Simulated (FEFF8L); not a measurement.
# Fine structure above the Cl K edge of CrClO

CrClO in the orthorhombic space group Pmmn; a = 3.190 Å, b = 3.867 Å and c = 7.952 Å. The EXAFS of the Cl atoms was computed with FEFF from the structure: scattering paths within 5 Å, amplitude factor 1. Left: the oscillations, weighted by k². Right: the size of their Fourier transform over k from 3 to 11.5 1/Å. Ticks at the foot mark the neighbours' distances.

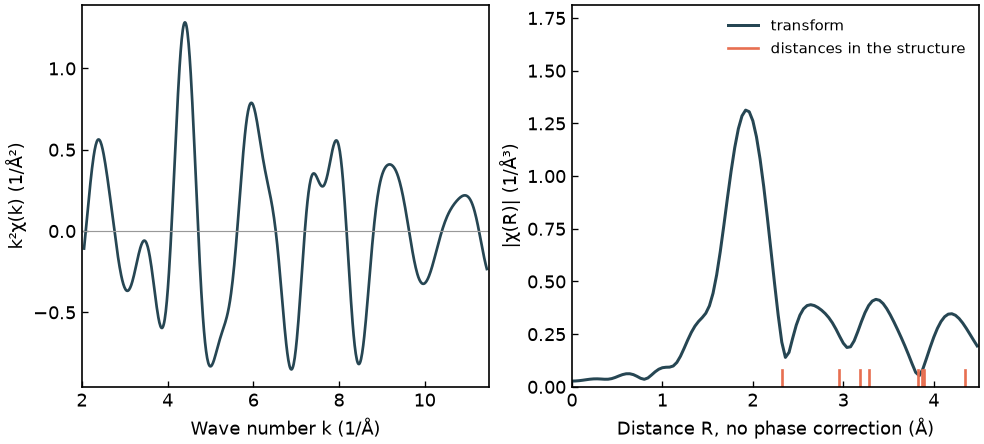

The transform's highest peak stands at 1.93 Å, 0.39 Å short of the nearest shell (two Cr at 2.32 Å): without a phase correction peaks appear at too small a distance. Farther out follow one O at 2.95 Å, two Cl at 3.19 Å and four O at 3.28 Å. Thermal motion is put in for 300 K by a Debye model, whose Debye temperature of 490 K is assumed. One Debye temperature serves for all pairs, so stiff bonds are damped too much and soft ones too little. The cell comes from a calculation, not from diffraction.

The run (FEFF8L, EXAFS paths, CrClO, core hole full) took 0.62 s on 1 thread of Arm Neoverse V1, shared host.
